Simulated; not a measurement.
Nudged elastic band, with input and output: LiTi8O16 (charge +1) (part 1 of 3)

System: LiTi8O16 (defect cell, 25 atoms in the cell, total charge +1).
Method: DFT PBE, scalar-relativistic, plane waves, PAW, no spin polarisation.

The structure derives from an entry of the Crystallography Open Database. Figures and captions count atoms from 1; the log counts them from 0 in places.

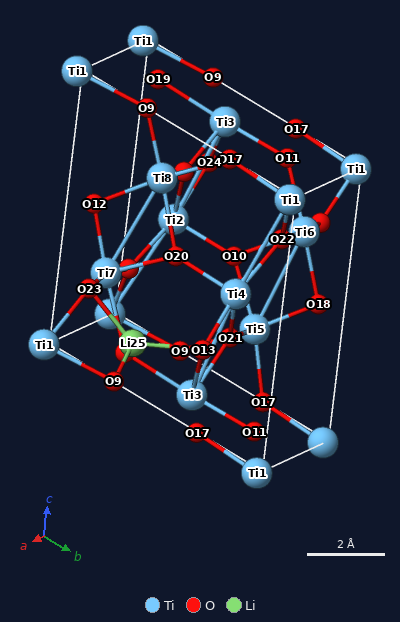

Figure 1. The input geometry (ball-and-stick view of the cell of the calculation, seen slightly off an axis; atoms are numbered from 1 in the order of the input).

**Input file**
```yaml
crystal:
  lattice:
    - [4.6432750182, -4.6432750182, 0.0]
    - [4.6432750182, 4.6432750182, 0.0]
    - [-4.6432750182, 0.0, 5.9277640358]
  atoms:
    - { symbol: Ti, position: [1.0189540053, -0.0184299339, -0.013193027] }
    - { symbol: Ti, position: [0.2324661666, 0.2679718098, 0.4912803639] }
    - { symbol: Ti, position: [0.4676489352, 0.5054023895, -0.0131907967] }
    - { symbol: Ti, position: [0.7586155314, 0.7234750379, 0.4912767757] }
    - { symbol: Ti, position: [0.1433605202, 0.6572895074, 0.2631811651] }
    - { symbol: Ti, position: [0.4014759492, 0.8925442776, 0.7587010968] }
    - { symbol: Ti, position: [0.6196209821, 0.106048987, 0.2631843857] }
    - { symbol: Ti, position: [0.8570279976, 0.3663299085, 0.7587063974] }
    - { symbol: O, position: [0.0017368044, 0.3030637255, 0.0015922521] }
    - { symbol: O, position: [0.2490369436, 0.5563075934, 0.4941589111] }
    - { symbol: O, position: [0.4935122191, 0.8049348365, -0.0024726665] }
    - { symbol: O, position: [0.7498183623, 0.0531595652, 0.5062261402] }
    - { symbol: O, position: [0.8219234415, 0.6252492265, 0.2484042801] }
    - { symbol: O, position: [0.0718202548, 0.8687312533, 0.7437626338] }
    - { symbol: O, position: [0.3200533861, 0.1211450774, 0.2524796267] }
    - { symbol: O, position: [0.5686917524, 0.3800253119, 0.7558748903] }
    - { symbol: O, position: [0.0038072881, 0.6927516639, -0.0024746414] }
    - { symbol: O, position: [0.2562011436, 0.9532235208, 0.5062240304] }
    - { symbol: O, position: [0.499649982, 0.1986943734, 0.0015890717] }
    - { symbol: O, position: [0.7449147521, 0.4380139383, 0.4941578894] }
    - { symbol: O, position: [0.4322216317, 0.6314943974, 0.2524763226] }
    - { symbol: O, position: [0.686986592, 0.8760169804, 0.7558810913] }
    - { symbol: O, position: [0.9262764218, 0.1233223419, 0.2484109283] }
    - { symbol: O, position: [0.1717369, 0.3751934152, 0.7437610041] }
    - { symbol: Li, position: [0.8123222836, 0.3125062688, 0.124850834] }
total_charge: 1
basis:
  ecutwfc: 420
  xc_grid: 2
kpoints:
  mp_grid: { grid: [3, 3, 3], shift: [0.0, 0.0, 0.0] }
hamiltonian:
  xc: pbe
scf:
  occupations: { method: gaussian, width: 0.02 }
output:
  forces: true
neb:
  images: 5
  f_tol: 0.05
  max_iterations: 70
  order_check: false
  final_atoms:
    - { symbol: Ti, position: [0.9913844686, 0.0265249621, 0.0087232243] }
    - { symbol: Ti, position: [0.2823510648, 0.2445976105, 0.5131907967] }
    - { symbol: Ti, position: [0.5175338334, 0.4820281902, 0.0087196361] }
    - { symbol: Ti, position: [0.7310459947, 0.7684299339, 0.513193027] }
    - { symbol: Ti, position: [0.1303790179, 0.643951013, 0.2368156143] }
    - { symbol: Ti, position: [0.3485240508, 0.8574557224, 0.7412989032] }
    - { symbol: Ti, position: [0.6066394798, 0.0927104926, 0.2368188349] }
    - { symbol: Ti, position: [0.8929720024, 0.3836700915, 0.7412936026] }
    - { symbol: O, position: [0.0050852479, 0.3119860617, 0.0058421106] }
    - { symbol: O, position: [0.250350018, 0.5513056266, 0.4984109283] }
    - { symbol: O, position: [0.4937988564, 0.7967764792, -0.0062240304] }
    - { symbol: O, position: [0.7461927119, 0.0572483361, 0.5024746414] }
    - { symbol: O, position: [0.8237235782, 0.6266776581, 0.2515890717] }
    - { symbol: O, position: [0.063013408, 0.8739830196, 0.7441189087] }
    - { symbol: O, position: [0.3177783683, 0.1185056026, 0.2475236774] }
    - { symbol: O, position: [0.5782631, 0.3748065848, 0.7562389959] }
    - { symbol: O, position: [0.0001816377, 0.6968404348, -0.0062261402] }
    - { symbol: O, position: [0.2564877809, 0.9450651635, 0.5024726665] }
    - { symbol: O, position: [0.5009630564, 0.1936924066, 0.0058410889] }
    - { symbol: O, position: [0.7482631956, 0.4469362745, 0.4984077479] }
    - { symbol: O, position: [0.4299466139, 0.6288549226, 0.2475203733] }
    - { symbol: O, position: [0.6781797452, 0.8812687467, 0.7562373662] }
    - { symbol: O, position: [0.9280765585, 0.1247507735, 0.2515957199] }
    - { symbol: O, position: [0.1813082476, 0.3699746881, 0.7441251097] }
    - { symbol: Li, position: [0.9376777164, 0.4374937312, 0.375149166] }
```

Run on 4 threads of Arm Neoverse V1, 24 GiB of memory available, shared host.

Launched with:
```bash
dft run input.yaml --threads 4 --pin off --max-ram 10240MiB --backend cpu --events-out ev --progress --plain --runs-dir out
```

**The program's output**
```
Warning: neb: disabling space-group detection — the band's intermediate images generally break the endpoint symmetry, so no spatial operation reduces the k-mesh or symmetrises the density, except that a semilocal band can use its path's symmetry ahead of convergence; time reversal is kept, so that k and −k are solved as one point where they differ and the mesh holds both, and exact exchange and, on two spinor components, a DFT+U term hold to it where the run has them: on two components no moment then forms, and a state that bears one, which a typed moment (crystal.atoms[].spin; refused beside efield: under a hybrid functional) reaches, can lie lower, under hf by electronvolts; crystal.symmetry.detect: false (a key that needs symmetry detection or time reversal refuses this as the deck is read) with time_reversal: false beside it drops time reversal too
Engine: dft, aarch64-unknown-linux-gnu
Pseudopotentials: kind: paw
Pseudopotential: Ti, paw, valence charge 12, recommended cutoff 420 eV (normal), Ti.paw
Pseudopotential: O, paw, valence charge 6, recommended cutoff 420 eV (normal), O.paw
Pseudopotential: Li, paw, valence charge 3, recommended cutoff 420 eV (normal), Li.paw
Functional definition: PBE
  parameter kappa = 0.804
  parameter beta = 0.06672455060314922
  exchange = pbe_x(kappa = kappa, mu = beta*pi^2/3)
  correlation = pbe_c(beta = beta)
parallel-image band execution: 4 concurrent image workers
NEB image 0
Crystal: 25 atoms, lattice volume = 255.605 Å³
Basis set: ecut = 420 eV, 4995 PW (Γ), exchange–correlation on 90×90×108 points (8 copies of the dense FFT grid, shifted against one another)
Bands: 122, of which v1, the nominal top of the filled ones, is band 97 counted from 1 (96 counted from 0)
Symmetry: 1 space group operations
k-points: 14 of 27 (time reversal used)
Non-local potential: Ti, projectors of the file, l = 0: 3, l = 1: 2, l = 2: 3, l = 3: 1
Non-local potential: O, projectors of the file, l = 0: 2, l = 1: 2, l = 2: 1
Non-local potential: Li, projectors of the file, l = 0: 3, l = 1: 2, l = 2: 1
PAW form: soft (Blöchl's): semilocal exchange-correlation on the pseudo side does not see the compensation charge
PAW one-centre angular grid: Ti, 590 points (default); XC on 64 Gauss nodes
PAW one-centre angular grid: O, 110 points (default); XC on 64 Gauss nodes
PAW one-centre angular grid: Li, 110 points (default); XC on 64 Gauss nodes
Initial density: superposition of atomic densities (neutral atoms scaled as one to the charged cell's electrons: chi_scale 0, normalization atom), corrected by the library's trained network
Initial wavefunctions: pseudopotential atomic-orbital guess
Functional: x = pbe(κ = 0.804, μ = 0.2195149727645171), c = pbe(β = 0.06672455060314922)
SCF iter   1: F=—  HF=-29326.252704 eV  |F-HF|=—  |Δ(HF+E_count)|=         —  Δρ=9.68e-3  dr2=2.12e-1  ethr=1.77e-3  ⟨swp⟩=5.1  Hψ=6345  notcnv=0  defer=47
preconditioner: auto → Resta (q_TF=auto, 2.606 Å⁻¹)  ε∞=8.7  [insulator: Δε(μ)=1.984 eV  Ē_g=9.449 eV  σ=0.020 eV  W_gap=1.00  n_scr=68 (ndim 8)  ℏωp=26.3 eV  f_vac=0.018  D(μ)=0.00/eV (n_scr^D=0)  ε∞_Penn≈8.7]
SCF iter   2: F=—  HF=-29326.204283 eV  |F-HF|=—  |Δ(HF+E_count)|=   4.84e-2  Δρ=4.66e-3  dr2=4.27e-2  ethr=1.09e-4  ⟨swp⟩=3.0  Hψ=3400  notcnv=0  defer=267
SCF iter   3: F=—  HF=-29326.200887 eV  |F-HF|=—  |Δ(HF+E_count)|=   3.40e-3  Δρ=2.15e-3  dr2=1.36e-2  ethr=2.20e-5  ⟨swp⟩=2.0  Hψ=2420  notcnv=0  defer=267
SCF iter   4: F=—  HF=-29326.200291 eV  |F-HF|=—  |Δ(HF+E_count)|=   5.96e-4  Δρ=6.54e-4  dr2=1.33e-3  ethr=7.04e-6  ⟨swp⟩=2.0  Hψ=2193  notcnv=0  defer=267
SCF iter   5: F=—  HF=-29326.200598 eV  |F-HF|=—  |Δ(HF+E_count)|=   3.07e-4  Δρ=3.27e-4  dr2=2.77e-4  ethr=6.86e-7  ⟨swp⟩=2.0  Hψ=2196  notcnv=0  defer=267
SCF iter   6: F=—  HF=-29326.200611 eV  |F-HF|=—  |Δ(HF+E_count)|=   1.33e-5  Δρ=1.39e-4  dr2=5.82e-5  ethr=1.43e-7  ⟨swp⟩=2.0  Hψ=2204  notcnv=0  defer=267
SCF iter   7: F=—  HF=-29326.200389 eV  |F-HF|=—  |Δ(HF+E_count)|=   2.22e-4  Δρ=7.51e-5  dr2=1.91e-5  ethr=3.00e-8  ⟨swp⟩=2.0  Hψ=2320  notcnv=0  defer=267
SCF iter   8: F=—  HF=-29326.200390 eV  |F-HF|=—  |Δ(HF+E_count)|=   4.14e-7  Δρ=2.80e-5  dr2=2.63e-6  ethr=9.87e-9  ⟨swp⟩=2.0  Hψ=2113  notcnv=0  defer=267
SCF iter   9: F=—  HF=-29326.200390 eV  |F-HF|=—  |Δ(HF+E_count)|=   6.62e-7  Δρ=8.34e-6  dr2=1.86e-7  ethr=1.36e-9  ⟨swp⟩=2.0  Hψ=2112  notcnv=0  defer=267
SCF iter  10: F=—  HF=-29326.200390 eV  |F-HF|=—  |Δ(HF+E_count)|=   8.45e-8  Δρ=7.98e-6  dr2=1.50e-7  ethr=5.15e-11  ⟨swp⟩=4.0  Hψ=5285  notcnv=0
SCF iter  11: F=-29326.200390 eV  HF=-29326.200390 eV  |F-HF|=3.44e-9  |Δ(HF+E_count)|=   1.31e-8  Δρ=1.80e-6  dr2=1.00e-8  ethr=5.15e-11  ⟨swp⟩=2.0  Hψ=4909  notcnv=0
SCF 1 converged in 11 iterations: F = -29326.200390 eV  dr2 = 1.00e-8
  greatest PAW one-centre occupation: 1.000 electrons in one spin orbital (limit 2), on the Li atom at site 24 (counted from 0), in its partial waves of l = 0
NSCF: frozen V_eff on 14 k-points
NEB image 6
SCF iter   1: F=—  HF=-29326.252684 eV  |F-HF|=—  |Δ(HF+E_count)|=         —  Δρ=9.68e-3  dr2=2.12e-1  ethr=1.77e-3  ⟨swp⟩=5.1  Hψ=6355  notcnv=0  defer=50
SCF iter   2: F=—  HF=-29326.204274 eV  |F-HF|=—  |Δ(HF+E_count)|=   4.84e-2  Δρ=4.66e-3  dr2=4.27e-2  ethr=1.09e-4  ⟨swp⟩=3.0  Hψ=3400  notcnv=0  defer=267
SCF iter   3: F=—  HF=-29326.200887 eV  |F-HF|=—  |Δ(HF+E_count)|=   3.39e-3  Δρ=2.15e-3  dr2=1.36e-2  ethr=2.20e-5  ⟨swp⟩=2.0  Hψ=2420  notcnv=0  defer=267
SCF iter   4: F=—  HF=-29326.200300 eV  |F-HF|=—  |Δ(HF+E_count)|=   5.87e-4  Δρ=6.54e-4  dr2=1.33e-3  ethr=7.03e-6  ⟨swp⟩=2.0  Hψ=2193  notcnv=0  defer=267
SCF iter   5: F=—  HF=-29326.200601 eV  |F-HF|=—  |Δ(HF+E_count)|=   3.01e-4  Δρ=3.27e-4  dr2=2.77e-4  ethr=6.86e-7  ⟨swp⟩=2.0  Hψ=2196  notcnv=0  defer=267
SCF iter   6: F=—  HF=-29326.200612 eV  |F-HF|=—  |Δ(HF+E_count)|=   1.18e-5  Δρ=1.39e-4  dr2=5.83e-5  ethr=1.43e-7  ⟨swp⟩=2.0  Hψ=2204  notcnv=0  defer=267
SCF iter   7: F=—  HF=-29326.200389 eV  |F-HF|=—  |Δ(HF+E_count)|=   2.23e-4  Δρ=7.50e-5  dr2=1.90e-5  ethr=3.00e-8  ⟨swp⟩=2.0  Hψ=2320  notcnv=0  defer=267
SCF iter   8: F=—  HF=-29326.200390 eV  |F-HF|=—  |Δ(HF+E_count)|=   4.29e-7  Δρ=2.79e-5  dr2=2.61e-6  ethr=9.80e-9  ⟨swp⟩=2.0  Hψ=2113  notcnv=0  defer=267
SCF iter   9: F=—  HF=-29326.200390 eV  |F-HF|=—  |Δ(HF+E_count)|=   6.64e-7  Δρ=8.27e-6  dr2=1.83e-7  ethr=1.34e-9  ⟨swp⟩=2.0  Hψ=2112  notcnv=0  defer=267
SCF iter  10: F=—  HF=-29326.200390 eV  |F-HF|=—  |Δ(HF+E_count)|=   8.58e-8  Δρ=7.98e-6  dr2=1.50e-7  ethr=5.15e-11  ⟨swp⟩=4.0  Hψ=5285  notcnv=0
SCF iter  11: F=-29326.200390 eV  HF=-29326.200390 eV  |F-HF|=3.53e-9  |Δ(HF+E_count)|=   1.34e-8  Δρ=1.81e-6  dr2=1.01e-8  ethr=5.15e-11  ⟨swp⟩=2.0  Hψ=4909  notcnv=0
SCF 2 converged in 11 iterations: F = -29326.200390 eV  dr2 = 1.01e-8
[... from here on the iterations of each SCF are left out, up to the last one ...]
NSCF: frozen V_eff on 14 k-points
NEB end point (image 0): max|allowed force component| = 8.263e-3 eV/Å (the criterion of neb.relax_end_points is 1.000e-2)
NEB end point (image 6): max|allowed force component| = 8.263e-3 eV/Å (the criterion of neb.relax_end_points is 1.000e-2)
NEB image 1
preconditioner: auto → Resta (q_TF=auto, 2.606 Å⁻¹)  ε∞=8.8  [insulator: Δε(μ)=1.909 eV  Ē_g=9.384 eV  σ=0.020 eV  W_gap=1.00  n_scr=68 (ndim 8)  ℏωp=26.3 eV  f_vac=0.019  D(μ)=0.00/eV (n_scr^D=0)  ε∞_Penn≈8.8]
SCF 3 converged in 11 iterations: F = -29326.100205 eV  dr2 = 1.04e-8
NEB image 2
preconditioner: auto → Resta (q_TF=auto, 2.606 Å⁻¹)  ε∞=8.9  [insulator: Δε(μ)=1.854 eV  Ē_g=9.343 eV  σ=0.020 eV  W_gap=1.00  n_scr=68 (ndim 8)  ℏωp=26.3 eV  f_vac=0.019  D(μ)=0.00/eV (n_scr^D=0)  ε∞_Penn≈8.9]
SCF 4 converged in 11 iterations: F = -29325.917257 eV  dr2 = 1.03e-8
NEB image 3
preconditioner: auto → Resta (q_TF=auto, 2.606 Å⁻¹)  ε∞=8.9  [insulator: Δε(μ)=1.834 eV  Ē_g=9.329 eV  σ=0.020 eV  W_gap=1.00  n_scr=68 (ndim 8)  ℏωp=26.3 eV  f_vac=0.019  D(μ)=0.00/eV (n_scr^D=0)  ε∞_Penn≈8.9]
SCF 5 converged in 11 iterations: F = -29325.829500 eV  dr2 = 1.06e-8
NEB image 4
SCF 6 converged in 11 iterations: F = -29325.917257 eV  dr2 = 1.02e-8
NEB image 5
SCF 7 converged in 11 iterations: F = -29326.100205 eV  dr2 = 1.03e-8
NEB iter   1: max|band force component| = 1.123e0 eV/Å  barrier→ = 0.3709 eV  barrier← = 0.3709 eV  Δτ_max = 0.0400 Å  (77 SCF iters)
NEB image 1
Initial density: handed on by an earlier stage of this run
Initial wavefunctions: those handed on with the density
preconditioner: auto → Resta (q_TF=auto, 2.606 Å⁻¹)  ε∞=8.7  [insulator: Δε(μ)=2.015 eV  Ē_g=9.490 eV  σ=0.020 eV  W_gap=1.00  n_scr=68 (ndim 8)  ℏωp=26.3 eV  f_vac=0.022  D(μ)=0.00/eV (n_scr^D=0)  ε∞_Penn≈8.7]
SCF 8 converged in 8 iterations: F = -29326.140011 eV  dr2 = 8.77e-8
NEB image 2
preconditioner: auto → Resta (q_TF=auto, 2.606 Å⁻¹)  ε∞=8.7  [insulator: Δε(μ)=1.958 eV  Ē_g=9.448 eV  σ=0.020 eV  W_gap=1.00  n_scr=68 (ndim 8)  ℏωp=26.3 eV  f_vac=0.023  D(μ)=0.00/eV (n_scr^D=0)  ε∞_Penn≈8.7]
SCF 9 converged in 9 iterations: F = -29326.029576 eV  dr2 = 6.56e-8
NEB image 3
preconditioner: auto → Resta (q_TF=auto, 2.606 Å⁻¹)  ε∞=8.8  [insulator: Δε(μ)=1.937 eV  Ē_g=9.433 eV  σ=0.020 eV  W_gap=1.00  n_scr=68 (ndim 8)  ℏωp=26.3 eV  f_vac=0.023  D(μ)=0.00/eV (n_scr^D=0)  ε∞_Penn≈8.8]
SCF 10 converged in 9 iterations: F = -29325.976670 eV  dr2 = 7.49e-8
NEB image 4
SCF 11 converged in 9 iterations: F = -29326.029576 eV  dr2 = 6.59e-8
NEB image 5
preconditioner: auto → Resta (q_TF=auto, 2.606 Å⁻¹)  ε∞=8.7  [insulator: Δε(μ)=2.015 eV  Ē_g=9.490 eV  σ=0.020 eV  W_gap=1.00  n_scr=68 (ndim 8)  ℏωp=26.3 eV  f_vac=0.023  D(μ)=0.00/eV (n_scr^D=0)  ε∞_Penn≈8.7]
SCF 12 converged in 8 iterations: F = -29326.140011 eV  dr2 = 8.77e-8
NEB iter   2: max|band force component| = 7.111e-1 eV/Å  barrier→ = 0.2237 eV  barrier← = 0.2237 eV  Δτ_max = 0.0764 Å  (43 SCF iters)
[... from here on the SCF iterations and repeated set-up lines of each step are left out, up to the last step ...]
```

Time and hardware: the PBE path search behind this (25 atoms in its input) needed 19 min of wall time on 4 threads of Arm Neoverse V1. The machine was shared, so the time is rough. The program was a development build.
